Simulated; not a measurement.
# Ba_Li in LiF (Fm-3m), charge +1, part 2 of 2

Wanted: the geometry of Ba_Li at charge +1 in LiF (Fm-3m), and the states that it brings. We take a cell of 54 host atoms with 1 Li taken out and 1 Ba put in.

Plane-wave PAW DFT, PBEsol; relaxation and single points of a defect supercell at fixed charge in a uniform background.

So far: Starting point; Relaxing the atoms, PBEsol.

## 3. Single point

Level of this step: plane-wave PAW DFT, PBEsol; single point of a charged defect supercell on the structure relaxed with PBEsol; PAW set soft_1.

Defect states can disperse in a cell of this size, so the energy is taken again at a 2×2×2 shifted mesh, on the relaxed structure. This run also reports how far each state near the gap is spread.

The sampling is now a 2×2×2 shifted mesh.

qp1.point/input.yaml

```yaml
crystal:
  checkpoint: "../qp1.relax.run"
  host: checkpoint
total_charge: 1
basis:
  ecutwfc: 420
  xc_grid: 2
hamiltonian:
  xc: pbesol
  pseudopotentials: { kind: paw, paw: { folder: soft_1 }, xc_functional: pbe }
kpoints:
  mp_grid: { grid: [2, 2, 2], shift: [0.5, 0.5, 0.5] }
scf:
  occupations: { method: fermi_dirac, width: 0.01 }
  max_iter: 60
output:
  forces: true
  eigenvalues: true
  charged_corrections:
    epsilon: 2.09
    static_epsilon: 9.46
    defect_position: [0.666667, 0.666667, 0.333333]
  eigenstates: { localisation: true }
  populations: true
  band_densities: [{ bands: [v1, v1] }, { bands: [c1, c1] }]
  write_density: true
  write_potential: true
  volumetric_format: npy
checkpoint:
  read: "../qp1.relax.run"
  write: "../qp1.point.run"
  compress: false
  write_wavefunctions: false
  write_every: 100000
```

On the command line:

```console
$ dft run input.yaml --threads 4 --pin off --max-ram 7536MiB --backend cpu --events-out ev --progress --plain --runs-dir out
```

Numbers of over 12 decimals in the logs are rounded to 6 here.

The program printed:

```text
[...]
crystal.checkpoint: the structure is that of <dir>, a `relax` run, at its step 5: its result, under pbesol at a charge of 1 e; 54 atoms read, 0 with a starting moment; crystal.structure_sha256 for this input is
[...]
Crystal: 54 atoms, lattice volume = 434.138 Å³
Basis set: ecut = 420 eV, 8441 PW (Γ), exchange–correlation on 120×120×120 points (8 copies of the dense FFT grid, shifted against one another)
Bands: 192, of which v1, the nominal top of the filled ones, is band 138 counted from 1 (137 counted from 0)
Symmetry: 1 space group operations
[...]
k-points: 4 of 8 (time reversal used)
[...]
Stability of the state it starts from, as read at its close in the unpolarized treatment: not read negative (Ritz values of 1 − χ₀K, real part plus size of imaginary part, from 1.0 to 1.3, by its mixing steps under no symmetry)
[...]
iter 1 solved again at ethr=7.22e-7 eV; its pass at ethr=3.10e-3 eV (dr2=1.99e-3 eV) is discarded
[...]
SCF iter   6: F=-32840.238448 eV  HF=-32840.238448 eV  |F-HF|=1.38e-10  |Δ(HF+E_count)|=   6.29e-8  Δρ=1.13e-6  dr2=4.88e-9  ethr=3.62e-11  ⟨swp⟩=5.0  Hψ=3950  notcnv=0
SCF 1 converged in 6 iterations: F = -32840.238448 eV  dr2 = 4.88e-9
[...]
SCF converged after 6 iterations
Free energy (F): -32840.238448 eV
[...]
Internal energy: -32840.238448 eV  (E = F + TS)
E sigma→0 (E₀):  -32840.238448 eV
Fermi energy:    6.600597 eV
[...]
--- Forces (eV/Å), atoms counted from 1 ---
  atom   1  Li    -0.00236292    -0.00109917    -0.00501470
  atom   2  F     -0.00279389    -0.00281946     0.00096107
  [... 18 atoms left out ...]
  atom  21  Li    -0.00353318     0.00233217     0.00004743
  [... 6 atoms left out ...]
  atom  28  F     -0.00214530    -0.00127507    -0.00509415
  [... 3 atoms left out ...]
  atom  32  F     -0.00247843    -0.00556430    -0.00276039
  [... 1 atom left out ...]
  atom  34  F      0.00536498     0.00298396     0.00115598
  [... 2 atoms left out ...]
  atom  37  Li    -0.00020403     0.00238157    -0.00266268
  [... 6 atoms left out ...]
  atom  44  F     -0.00537014    -0.00083417    -0.00266061
  [... 1 atom left out ...]
  atom  46  F      0.00039544     0.00338023    -0.00043339
  [... 2 atoms left out ...]
  atom  49  Li     0.00236417     0.00138265     0.00067236
  atom  50  F      0.00127968     0.00148989     0.00536709
  atom  51  Ba     0.00048480    -0.00185515     0.00153263
  [... 3 atoms left out ...]
  max |Σ_I F_I| component: 5.51e-6 eV/Å
--- Charged-cell corrections in eV (Makov–Payne, q = +1.000 e, ε = 2.090 of the electrons, 9.460 with the ions) ---
[...]
E_corr1          = +1.314032  (monopole, q²α_M/2εL)
  F Makov-Payne    = n/a  (the rows are of the electrons' constant alone; dft place-levels tells what screens the charge)
[...]
--- Band table (eV) ---
[...]
[... further k-points left out ...]
--- Löwdin populations: 54 sites ---
  site symbol       q [e]
     0     Li      2.2180
     1      F      7.7209
  [... 18 atoms left out ...]
    20     Li      2.2306
  [... 6 atoms left out ...]
    27      F      7.7172
  [... 3 atoms left out ...]
    31      F      7.7171
  [... 1 atom left out ...]
    33      F      7.7171
  [... 2 atoms left out ...]
    36     Li      2.2306
  [... 6 atoms left out ...]
    43      F      7.7172
  [... 1 atom left out ...]
    45      F      7.7172
  [... 2 atoms left out ...]
    48     Li      2.2307
    49      F      7.7171
    50     Ba      8.0198
  [... 3 atoms left out ...]
  spilling = 0.006491 (of n_electrons = 276.000000)
--- Band densities, each state counted as filled ---
  window                                       electrons  max residual (eV)  cut levels
  bands: [v1, v1]                               2.000000             1.7e-9           1
  bands: [c1, c1]                               2.000000             3.0e-5           0
```

Elapsed: 30 s, on 4 threads of Arm Neoverse V1, shared host; peak memory 1.8 GiB; 1.8 min of CPU time.

Under PBEsol at a 2×2×2 shifted mesh the largest force component on this structure is 0.01 eV/Å.

From eigenstates.tsv, first k-point; energies on the run's zero. The participation number counts the atoms that a state is spread over, of 54; bands count from 0.

| spin | band | energy (eV) | occupation | participation | largest share on | share |
| --- | --- | --- | --- | --- | --- | --- |
| both | 132 | 1.833 | 2.00 | 21.0 | F44 | 0.06 |
| both | 133 | 1.912 | 2.00 | 26.9 | F24 | 0.06 |
| both | 134 | 1.913 | 2.00 | 26.7 | F12 | 0.06 |
| both | 135 | 1.953 | 2.00 | 12.4 | F34 | 0.11 |
| both | 136 | 2.177 | 2.00 | 10.0 | F46 | 0.19 |
| both | 137 | 2.178 | 2.00 | 10.0 | F44 | 0.17 |
| both | 138 | 10.998 | 0.00 | 6.7 | Ba51 | 0.36 |
| both | 139 | 11.090 | 0.00 | 5.6 | Ba51 | 0.39 |
| both | 140 | 11.092 | 0.00 | 5.6 | Ba51 | 0.39 |
| both | 141 | 11.172 | 0.00 | 44.0 | Ba51 | 0.05 |
| both | 142 | 12.265 | 0.00 | 49.2 | Ba51 | 0.04 |

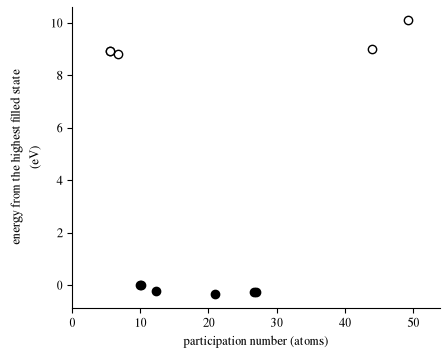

States next to the filling edge at the first k-point: energy against spread. Filled marks are occupied, open marks empty.

Under PBEsol at the first k-point of a 2×2×2 shifted mesh, the highest filled state is spread over 10 of 54 atoms, and the lowest empty one, 8.82 eV above it, is spread over 7 of 54 atoms.

Valence electrons by atom (Löwdin), nearest atoms first, with the excess over far atoms of the same element, which can also hold differences between inequivalent host sites (the log counts sites from 0):

| atom | distance from the centre (Å) | electrons | excess |
| --- | --- | --- | --- |
| Ba51 | 0.02 | 8.020 | - |
| F32 | 2.32 | 7.717 | -0.004 |
| F50 | 2.33 | 7.717 | -0.004 |
| F44 | 2.33 | 7.717 | -0.004 |
| F34 | 2.33 | 7.717 | -0.004 |
| F28 | 2.34 | 7.717 | -0.003 |
| F46 | 2.35 | 7.717 | -0.004 |
| Li37 | 2.98 | 2.231 | 0.013 |

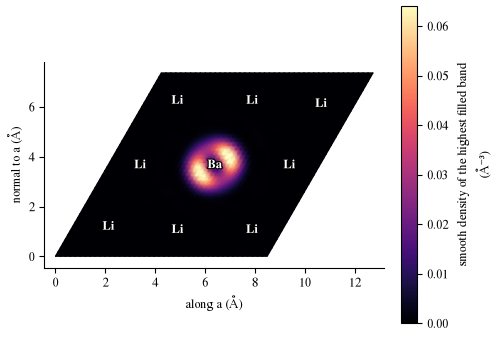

Smooth density of the highest filled band in the ac plane at fractional y = 0.667, through the centre, with atoms of Li and Ba within 0.45 Å of it.

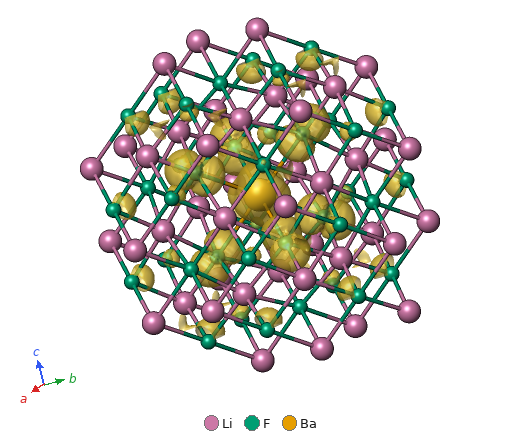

Surface of smooth density of the highest filled band = 0.025 Å⁻³, which holds about 70 % of the integral of its size. Atoms within 5.5 Å of the centre are drawn.

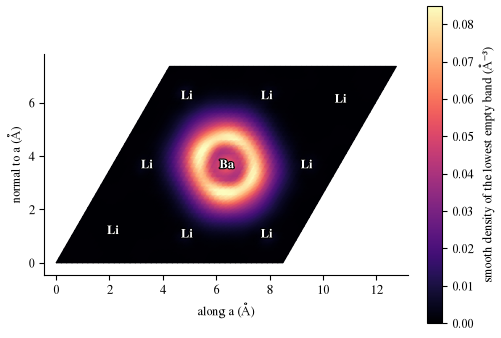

Smooth density of the lowest empty band in the ac plane at fractional y = 0.667, through the centre, with atoms of Li and Ba within 0.45 Å of it.

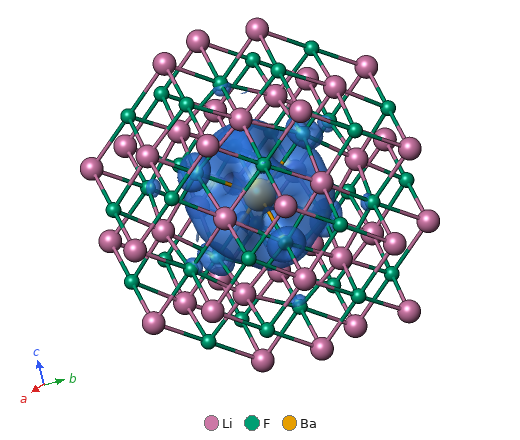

Surface of smooth density of the lowest empty band = 0.019 Å⁻³, which holds about 70 % of the integral of its size. Atoms within 5.5 Å of the centre are drawn.

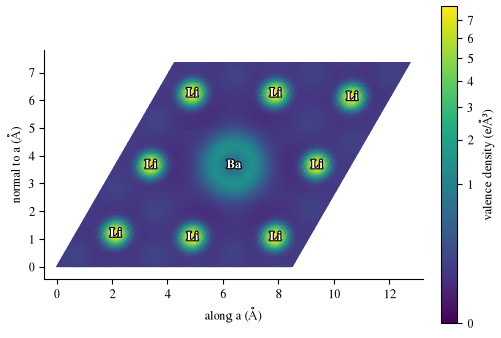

Valence density in the ac plane at fractional y = 0.667, through the centre, with atoms of Li and Ba within 0.45 Å of it. It is the smooth field of the valence electrons, not physical close to the nuclei. The colour scale is stretched toward low values.

From the caveats of place-levels on the PBEsol run of this state at a 2×2×2 shifted mesh, each cut to its opening words:

- charge +1: it parts from the run at its places by a charge that spreads by about 1.5 Å along one vector (1.2 Å or more is wide), by its potential at epsilon 2.09, taken [...]
- charge +1: its alignment with the host at atomic sites is doubtful: the cell is too small to show whether the defect's potential has decayed: take a larger one

## 4. What came out

| Item | Value |
| --- | --- |
| charge | +1 |
| total moment | none, the run has no spin polarisation |
| energy gained in the first finished relaxation of this state as set up | 9.29 eV, from the randomly displaced start |
| largest displacement from the ideal sites | 0.34 Å |
| neighbours of Ba51 | F 2.33, F 2.33, F 2.33, F 2.34, F 2.34, F 2.34 Å |
| move of Ba51 off its site | 0.01 Å |
| highest filled state at the first k-point | spread over 10 of 54 atoms |
| lowest empty state at the first k-point | 8.82 eV above it, spread over 7 of 54 atoms |

**Reading.** At charge +1 the cell relaxes by 9.29 eV from its start (a figure that depends in part on that start) in its first finished relaxation; after the last one (PBEsol) atoms stand up to 0.34 Å from the ideal sites; at the first k-point the highest filled state is spread over 10 of 54 atoms and the lowest empty one lies 8.82 eV above it. place-levels (PBEsol) holds charge +1 at 0 μB, and puts (+1/0) at 8.39 eV above the valence top, with a gap of 9.06 eV. The energy fell by 9.294 eV from the randomly displaced start; against the sites as typed, F28 ends farthest off, by 0.34 Å, once the mean shift is taken out. Against a neutral run at the same places, place-levels reads the difference in charge as wide (1.45 Å where it is widest against the cell, wide from 1.20 Å); the carrier so read can be that of either run. Keep in mind: the images are only 8.5 Å apart; PBEsol makes the gap too small and tends to spread out bound carriers; spin–orbit coupling, which can matter with heavy atoms, is left out.

[Logs are printed without paths, hosts, clocks, repeated set-up lines and the standing remarks that a program may print on its own settings, such as how far it seeks lower states.]

[Hosts, paths, dates, database ids (printed as entryN), source tags and the programs' standing remarks are cut or masked in the printed files.]

[A defect's name tells the site on which it was built; relaxed atoms can leave that site.]

[For some hosts the program warned that the k-mesh of the response run may be too coarse for force constants and the static dielectric constant; such warnings are not shown here.]
